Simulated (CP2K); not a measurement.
**LiCl: 6 runs along one coordinate**

System: LiCl (Fm-3m, 2 atoms in the cell).
Method: Kohn-Sham DFT of a periodic cell, PBEsol, GTH-PBE with UZH-TZVP basis, no spin polarisation (CP2K 2026.2).

The 6 runs differ only in the geometry, by an even scaling of the cell at fixed fractional positions. The structure derives from an entry of the Crystallography Open Database.

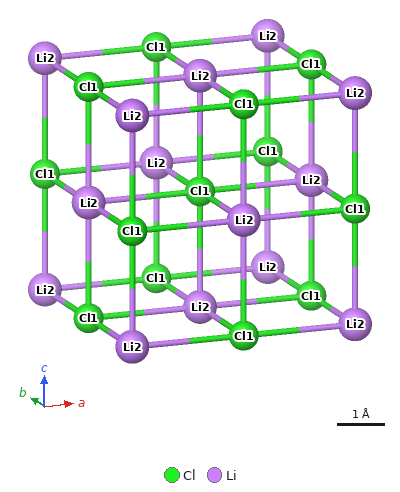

Figure 1. The structure of run 4 (ball-and-stick view of the cell 4 times as large as that of the calculation, set on its symmetry axes, seen slightly off an axis; atoms are numbered from 1 in the order of the input).

**Input of run 4**
```
&GLOBAL
  PROJECT licl_eos
  RUN_TYPE ENERGY_FORCE
  PRINT_LEVEL LOW
&END GLOBAL
&FORCE_EVAL
  METHOD QS
  STRESS_TENSOR ANALYTICAL
  &DFT
    BASIS_SET_FILE_NAME BASIS_MOLOPT_UZH
    POTENTIAL_FILE_NAME POTENTIAL_UZH
    WFN_RESTART_FILE_NAME previous-RESTART.kp
    &MGRID
      CUTOFF 450
      REL_CUTOFF 60
      NGRIDS 5
    &END MGRID
    &QS
      METHOD GPW
      EPS_DEFAULT 1.0E-9
    &END QS
    &KPOINTS
      SCHEME MONKHORST-PACK 9 9 9
      GAMMA_CENTERED T
      SYMMETRY T
      SYMMETRY_BACKEND SPGLIB
    &END KPOINTS
    &SCF
      SCF_GUESS RESTART
      EPS_SCF 1.0E-6
      MAX_SCF 100
      ADDED_MOS 10
      CHOLESKY OFF
      EPS_EIGVAL 1.0E-7
      &DIAGONALIZATION ON
        ALGORITHM STANDARD
      &END DIAGONALIZATION
      &MIXING ON
        METHOD BROYDEN_MIXING
        ALPHA 0.4
        BETA 1.5
        NBUFFER 8
      &END MIXING
      &SMEAR ON
        METHOD FERMI_DIRAC
        ELECTRONIC_TEMPERATURE [K] 1160.452
      &END SMEAR
    &END SCF
    &XC
      &XC_FUNCTIONAL
        &GGA_X_PBE_SOL
        &END GGA_X_PBE_SOL
        &GGA_C_PBE_SOL
        &END GGA_C_PBE_SOL
      &END XC_FUNCTIONAL
    &END XC
    &PRINT
      &KPOINTS ON
      &END KPOINTS
      &MULLIKEN ON
      &END MULLIKEN
      &MO ON
        ENERGIES T
        OCCUPATION_NUMBERS T
        &EACH
          QS_SCF 0
        &END EACH
        ADD_LAST NUMERIC
      &END MO
    &END PRINT
  &END DFT
  &SUBSYS
    &CELL
      ABC 3.6511539636 3.6511539636 3.6511539636
      ALPHA_BETA_GAMMA 60.0000000007 59.9999999997 60.0000000000
      PERIODIC XYZ
    &END CELL
    &COORD
      SCALED
      Cl  0.5000000000 0.5000000000 0.5000000000
      Li  0.0000000000 0.0000000000 0.0000000000
    &END COORD
    &KIND Cl
      BASIS_SET TZVP-MOLOPT-PBE-GTH-q7
      POTENTIAL GTH-PBE-q7
    &END KIND
    &KIND Li
      BASIS_SET TZVP-MOLOPT-PBE-GTH-q3
      POTENTIAL GTH-PBE-q3
    &END KIND
    &PRINT
      &ATOMIC_COORDINATES ON
      &END ATOMIC_COORDINATES
      &CELL ON
      &END CELL
    &END PRINT
  &END SUBSYS
  &PRINT
    &FORCES ON
    &END FORCES
    &STRESS_TENSOR ON
    &END STRESS_TENSOR
  &END PRINT
&END FORCE_EVAL
```

Command:
```bash
OMP_NUM_THREADS=2 cp2k.psmp -i licl_eos.inp -o licl_eos.out
```

Run 5 has the same physical settings and fractional positions; its lattice vectors (Å) are:
```
   3.674863    0.000000    0.000000
   1.837432    3.182525    0.000000
   1.837432    1.060842    3.000513
```

**Results, with one run withheld**

| run | volume per atom (Å³) | free energy per atom, from the lowest run given (meV) | pressure (GPa) | gap on the mesh (eV) |
| --- | --- | --- | --- | --- |
| 1 | 15.859 | 1.99 | 1.25 | 6.45 |
| 2 | 16.196 | 0.17 | 0.44 | 6.33 |
| 3 | 16.534 | 0.00 | −0.27 | 6.21 |
| 4 | 17.209 | 3.78 | −1.50 | 5.98 |
| 5 | 17.546 | ? | ? | ? |
| 6 | 17.883 | 12.22 | −2.47 | 5.77 |

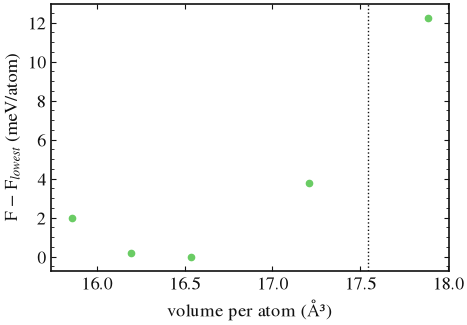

Figure 2. Free energy per atom of the runs given; the dotted line marks run 5.

Estimate the energy of run 5 from the others.

A cubic polynomial in V^(−2/3) (the Birch–Murnaghan form), fitted to the 5 runs given, misses them by at most 0.01 meV per atom. With x = V^(−2/3) − 0.15300 Å⁻², it reads F = 0.46805 − 623.57 x + 1.6562e+05 x² + 1.8839e+05 x³ (meV per atom). At run 5 it gives 7.48 meV per atom, and the run itself gives 7.49. The slope of the fit gives a pressure −dF/dV of −2.01 GPa there, and the run prints −2.01 GPa. The fit has its minimum at 16.407 Å³ per atom, where V d²F/dV² gives 34.7 GPa: the bulk modulus at this level, since symmetry fixes the shape and the positions. The gap on the mesh goes, without turning, from 6.45 eV in run 1 to 5.77 eV in run 6; run 5 has 5.87 eV. These are gaps of this functional on this mesh, which can miss the band edges; they aren't the measured gap.

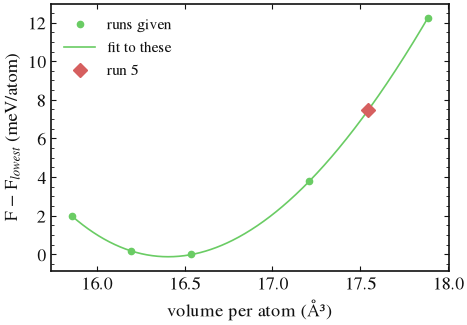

Figure 3. The fit and the withheld run.

**Some lines of the output (run 5)**
```
[...]
 MO| Band gap:            0.260541 a.u.          7.089684 eV
 MO| Band gap:            0.285598 a.u.          7.771527 eV
 MO| Band gap:            0.332739 a.u.          9.054291 eV
 MO| Band gap:            0.329030 a.u.          8.953364 eV
 MO| Band gap:            0.319769 a.u.          8.701359 eV
 MO| Band gap:            0.322947 a.u.          8.787834 eV
 MO| Band gap:            0.334417 a.u.          9.099959 eV
 MO| Band gap:            0.329502 a.u.          8.966195 eV
 MO| Band gap:            0.284685 a.u.          7.746662 eV
 MO| Band gap:            0.277803 a.u.          7.559411 eV
 MO| Band gap:            0.313949 a.u.          8.542976 eV
 MO| Band gap:            0.338815 a.u.          9.219629 eV
 MO| Band gap:            0.333447 a.u.          9.073553 eV
 MO| Band gap:            0.347896 a.u.          9.466728 eV
```

Time and hardware: 6 timed runs behind this (PBEsol single point; inputs of 2 atoms) took 6.5 to 10 s of wall time each (median 8.9 s), on 2 threads of Arm Neoverse V2. The hosts were shared with other jobs.
